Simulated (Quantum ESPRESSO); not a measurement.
# FeAgO2: parallel and opposed starts, part 2 of 2

Does FeAgO2 prefer parallel or opposed moments?

Quantum ESPRESSO 7.5; LDA; plane waves with GBRV 1.5 LDA potentials, no spin-orbit coupling.

So far, absolute magnetization (μB): step 2 (run 1 (ferro ++)) 8.28.

The database entry behind the starting cell has ideal inner coordinates that were not refined, so it need not match the best structure at ambient conditions.

## 3. Run 2, typed as antiferro +−

Input file pw.in:

```
&CONTROL
  calculation = 'scf'
  prefix = 'pwscf'
  outdir = './tmp'
  pseudo_dir = './pseudo'
  disk_io = 'nowf'
/
&SYSTEM
  ibrav = 0
  celldm(1) = 8
  nat = 8
  ntyp = 4
  ecutwfc = 40
  ecutrho = 280
  nbnd = 60
  occupations = 'smearing'
  smearing = 'fd'
  degauss = 0.00367493
  nspin = 2
  starting_magnetization(1) = 0.25
  starting_magnetization(2) = -0.25
  starting_magnetization(3) = 0
  starting_magnetization(4) = 0
/
&ELECTRONS
  conv_thr = 1.6d-08
  electron_maxstep = 150
  mixing_beta = 0.3
/
ATOMIC_SPECIES
Fe1    55.8450 fe_lda_v1.5.uspp.F.UPF
Fe2    55.8450 fe_lda_v1.5.uspp.F.UPF
Ag    107.8682 ag_lda_v1.4.uspp.F.UPF
O      15.9990 o_lda_v1.2.uspp.F.UPF
CELL_PARAMETERS alat
   0.7178597115922    0.0000000000000    0.0000000000000
  -0.3589298557961    0.6216847465920    0.0000000000000
   0.0000000000000    0.0000000000000    2.9278944143421
ATOMIC_POSITIONS crystal
Fe1     0.0000000000    0.0000000000    0.0000000000
Fe2     0.0000000000    0.0000000000    0.5000000000
Ag      0.3333333333    0.6666666667    0.2500000000
Ag      0.6666666667    0.3333333333    0.7500000000
O       0.3333333333    0.6666666667    0.0833000000
O       0.6666666667    0.3333333333    0.5833000000
O       0.3333333333    0.6666666667    0.4167000000
O       0.6666666667    0.3333333333    0.9167000000
K_POINTS automatic
8 8 2 0 0 0
```

The run is started by

```console
$ OMP_NUM_THREADS=1 mpirun -n 4 pw.x -nk 4 -in pw.in > pw.out
```

Log:

```text
[banner, memory and clock lines left out]
Program PWSCF v.7.5 starts

     Message from routine setup:
     using ibrav=0 with symmetry is DISCOURAGED, use correct ibrav instead

     bravais-lattice index     =            0
     lattice parameter (alat)  =       8.0000  a.u.
     unit-cell volume          =     669.0139 (a.u.)^3
     number of atoms/cell      =            8
     number of atomic types    =            4
     number of electrons       =        94.00
     number of Kohn-Sham states=           60
     kinetic-energy cutoff     =      40.0000  Ry
     charge density cutoff     =     280.0000  Ry
     scf convergence threshold =      1.6E-08
     mixing beta               =       0.3000
     number of iterations used =            8  plain     mixing
     Exchange-correlation= SLA  PZ   NOGX NOGC
                           (   1   1   0   0   0   0   0)

     celldm(1)=   8.000000  celldm(2)=   0.000000  celldm(3)=   0.000000
     celldm(4)=   0.000000  celldm(5)=   0.000000  celldm(6)=   0.000000

     crystal axes: (cart. coord. in units of alat)
               a(1) = (   0.717860   0.000000   0.000000 )
               a(2) = (  -0.358930   0.621685   0.000000 )
               a(3) = (   0.000000   0.000000   2.927894 )

     reciprocal axes: (cart. coord. in units 2 pi/alat)
               b(1) = (  1.393030  0.804266 -0.000000 )
               b(2) = (  0.000000  1.608532  0.000000 )
               b(3) = (  0.000000 -0.000000  0.341542 )

     PseudoPot. # 1 for Fe read from file:
     fe_lda_v1.5.uspp.F.UPF
     Pseudo is Ultrasoft + core correction, Zval = 16.0

     PseudoPot. # 2 for Fe read from file:
     fe_lda_v1.5.uspp.F.UPF
     Pseudo is Ultrasoft + core correction, Zval = 16.0

     PseudoPot. # 3 for Ag read from file:
     ag_lda_v1.4.uspp.F.UPF
     Pseudo is Ultrasoft + core correction, Zval = 19.0

     PseudoPot. # 4 for O  read from file:
     o_lda_v1.2.uspp.F.UPF
     Pseudo is Ultrasoft + core correction, Zval =  6.0

     atomic species   valence    mass     pseudopotential
     Fe1              16.00    55.84500     Fe( 1.00)
     Fe2              16.00    55.84500     Fe( 1.00)
     Ag               19.00   107.86820     Ag( 1.00)
     O                 6.00    15.99900     O ( 1.00)

     Starting magnetic structure
     atomic species   magnetization
     Fe1             0.250
     Fe2            -0.250
     Ag              0.000
     O               0.000

     12 Sym. Ops., with inversion, found

   Cartesian axes

     site n.     atom                  positions (alat units)
         1        Fe1    tau(   1) = (   0.0000000   0.0000000   0.0000000  )
         2        Fe2    tau(   2) = (   0.0000000   0.0000000   1.4639472  )
         3        Ag     tau(   3) = (  -0.0000000   0.4144565   0.7319736  )
         4        Ag     tau(   4) = (   0.3589299   0.2072282   2.1959208  )
         5        O      tau(   5) = (  -0.0000000   0.4144565   0.2438936  )
         6        O      tau(   6) = (   0.3589299   0.2072282   1.7078408  )
         7        O      tau(   7) = (  -0.0000000   0.4144565   1.2200536  )
         8        O      tau(   8) = (   0.3589299   0.2072282   2.6840008  )

     number of k points=    20  Fermi-Dirac smearing, width (Ry)=  0.0037
                       cart. coord. in units 2pi/alat
        k(    1) = (   0.0000000   0.0000000   0.0000000), wk =   0.0078125
        k(    2) = (   0.0000000   0.0000000  -0.1707712), wk =   0.0078125
        k(    3) = (   0.0000000   0.2010665   0.0000000), wk =   0.0468750
        k(    4) = (   0.0000000   0.2010665  -0.1707712), wk =   0.0468750
        k(    5) = (   0.0000000   0.4021331   0.0000000), wk =   0.0468750
        [... 15 further k-points ...]

     Dense  grid:    53045 G-vectors     FFT dimensions: (  32,  32, 125)

     Smooth grid:    22877 G-vectors     FFT dimensions: (  24,  24,  96)

     Check: negative core charge=   -0.000025
     Generating pointlists ...
     new r_m :   0.1984 (alat units)  1.5869 (a.u.) for type    1
     new r_m :   0.1984 (alat units)  1.5869 (a.u.) for type    2
     new r_m :   0.2013 (alat units)  1.6107 (a.u.) for type    3
     new r_m :   0.1984 (alat units)  1.5869 (a.u.) for type    4

     Initial potential from superposition of free atoms

     starting charge      90.9999, renormalised to      94.0000
     Starting wfcs are   68 randomized atomic wfcs

     Self-consistent Calculation

     iteration #  1     ecut=    40.00 Ry     beta= 0.30
     Davidson diagonalization with overlap
     ethr =  1.00E-02,  avg # of iterations =  2.2

     total energy              =   -1185.55992855 Ry
     estimated scf accuracy    <      83.35192100 Ry

     total magnetization       =     0.00 Bohr mag/cell
     absolute magnetization    =     0.84 Bohr mag/cell

     iteration #  2     ecut=    40.00 Ry     beta= 0.30
     Davidson diagonalization with overlap
     ethr =  1.00E-02,  avg # of iterations =  4.5

     total energy              =   -1214.17153058 Ry
     estimated scf accuracy    <     196.00518904 Ry

     total magnetization       =     0.00 Bohr mag/cell
     absolute magnetization    =     0.29 Bohr mag/cell

     [... further iterations left out ...]

     iteration # 27     ecut=    40.00 Ry     beta= 0.30
     Davidson diagonalization with overlap
     ethr =  1.18E-10,  avg # of iterations =  1.5

     total energy              =   -1221.02021138 Ry
     estimated scf accuracy    <       0.00000010 Ry

     total magnetization       =    -0.00 Bohr mag/cell
     absolute magnetization    =     8.20 Bohr mag/cell

     iteration # 28     ecut=    40.00 Ry     beta= 0.30
     Davidson diagonalization with overlap
     ethr =  1.01E-10,  avg # of iterations =  1.4

     Magnetic moment per site  (integrated on atomic sphere of radius R)
     atom   1 (R=0.198)  charge= 13.1801  magn=  3.3603
     atom   2 (R=0.198)  charge= 13.1786  magn= -3.3601
     atom   3 (R=0.201)  charge= 15.3200  magn= -0.0000
     atom   4 (R=0.201)  charge= 15.3200  magn= -0.0000
     atom   5 (R=0.198)  charge=  5.5065  magn=  0.1989
     atom   6 (R=0.198)  charge=  5.5056  magn= -0.1989
     atom   7 (R=0.198)  charge=  5.5056  magn= -0.1989
     atom   8 (R=0.198)  charge=  5.5065  magn=  0.1989

     End of self-consistent calculation

     [... lines left out ...]
     the Fermi energy is    11.5000 ev

!    total energy              =   -1221.02021139 Ry
     estimated scf accuracy    <       0.00000001 Ry
     smearing contrib. (-TS)   =      -0.00480556 Ry
     internal energy E=F+TS    =   -1221.01540582 Ry

     The total energy is F=E-TS. E is the sum of the following terms:
     one-electron contribution =    -638.69344558 Ry
     hartree contribution      =     361.08324999 Ry
     xc contribution           =    -143.22729035 Ry
     ewald contribution        =    -800.17791989 Ry

     total magnetization       =    -0.00 Bohr mag/cell
     absolute magnetization    =     8.20 Bohr mag/cell

     convergence has been achieved in  28 iterations
```

The job ended after 55 s (4 MPI ranks of AMD EPYC 9R14 (Zen 4), shared host; peak memory 0.71 GiB).

Spin moment in the atom's sphere by atom:

```csv
atom,spin moment in the atom's sphere (μB)
Fe1,3.36
Fe2,-3.36
Ag3,0.00
Ag4,0.00
O5,0.20
O6,-0.20
O7,-0.20
O8,0.20
```

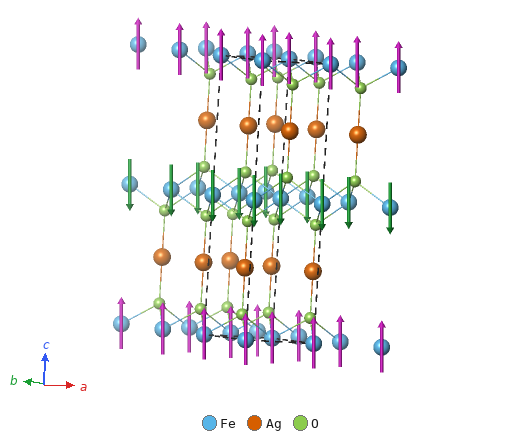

Spin moment in the atom's sphere as arrows, the longest 3.36 μB. Up and down stand for the sign. Arrows give size and sign along the axis of quantisation, drawn up and down the page. The two directions have two colours. Bonds to atoms that aren't drawn are left out. 2×3×1 cells are drawn. Some periodic images of atoms are drawn too.

This step gave:

```
smearing term TS       : 0.06538 eV
magnetization          : 0 μB
absolute magnetization : 8.202 μB
final state            : antiferromagnetic
```

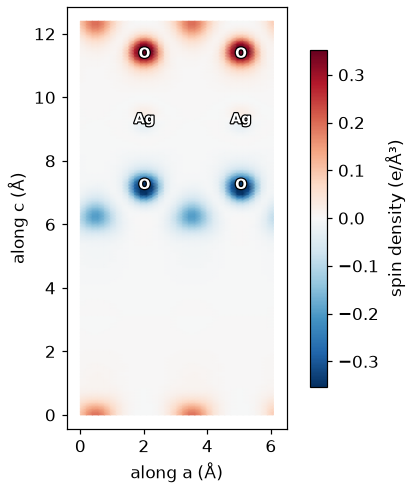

Spin density in the ac plane at fractional y = 0.333, with atoms of Ag and O within 0.2 Å of it.

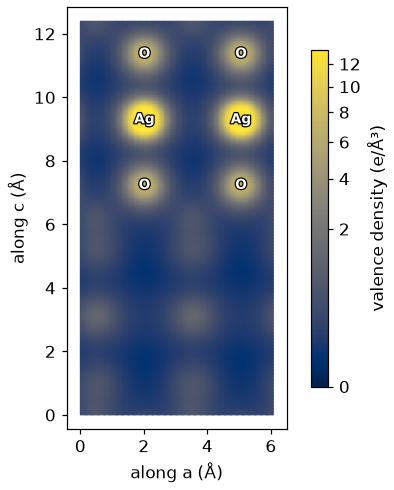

Valence density in the ac plane at fractional y = 0.333, with atoms of Ag and O within 0.2 Å of it. It is the smooth field of the valence electrons, not physical close to the nuclei. The colour scale is stretched toward low values.

## 4. The states side by side

An order is kept where moments of 0.15 μB or more survive with the typed signs; meshes match where a doubled cell samples the same k points as the first cell.

Orders:

| start | final state | typed order kept | energy over the lowest (meV a seeded atom) | largest site moment (μB) | net moment (μB a cell of the first run) | mesh matched | CPU time (s) |
| --- | --- | --- | --- | --- | --- | --- | --- |
| ferro ++ | ferromagnetic | yes | 20.66 | 3.339 | 8.273 | yes | 184.6 |
| antiferro +- | antiferromagnetic | yes | 0 | 3.36 | 0 | yes | 218.4 |

## 5. What came out

| Property | Result |
| --- | --- |
| lowest state found | antiferromagnetic (from antiferro +-) |
| largest site moment | 3.36 μB |
| next state with moments | ferromagnetic, 20.7 meV a seeded atom higher |

**Reading.** The smearing terms TS of the orders run from 33 to 41 meV a seeded atom, so the differences would change at a smaller width: an order with a larger TS is lowered more by the smearing. Only these 2 starts were compared; other wavevectors, canted and longer-period orders were not. No Hubbard term acts here. In such compounds local and semilocal functionals without one often delocalise the d electrons, and can shrink or lose moments and miss the size, sign and order of the couplings. The smearing term is large for its width, so states at the Fermi level are partly filled: at this level the cell is a metal or has a gap of a few widths at most.

[Logs and program files are shortened in this print: banners, set-up blocks, solver, clock and traceback lines can be left out without a mark of their own.]

[Logs are printed without paths, hosts, clocks, repeated set-up lines and the standing remarks that a program may print on its own settings, such as how far it seeks lower states.]

[Hosts, paths, dates, database ids (printed as entryN), source tags and the programs' standing remarks are cut or masked in the printed files.]

[Where a cell is said to come from a database of computed structures, the database is the Materials Project.]
